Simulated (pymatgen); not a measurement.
# Powder pattern of LaTiO₃

LaTiO₃ is orthorhombic, space group Pnma (No. 62). What is shown is a simulation from the crystal structure: neutrons of 1.594 Å, from 0° to 45°, kinematic theory, the atoms at rest. Lines under 0.5 % of the strongest are left out.

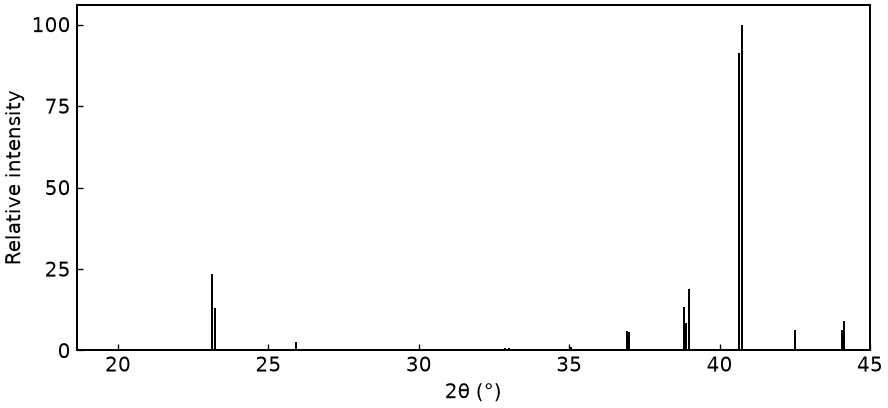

## Read from the plot

1. What d belongs to the highest line, at 2θ = 40.74°?
2. Where would the line at 40.65° stand with neutrons of 1.8 Å?

## Answers

1. d = λ / (2 sin θ) = 1.5940 / (2 × sin 20.370°) = 2.290 Å; the planes are (220).
2. The spacing stays at 2.295 Å, so sin θ = 1.8 / (2 × 2.295) = 0.3922 and 2θ = 46.2°.

Cost of the run (pymatgen, neutron powder pattern, LaTiO3): 1.4 s of wall time on 1 thread of Arm Neoverse V2, shared host.
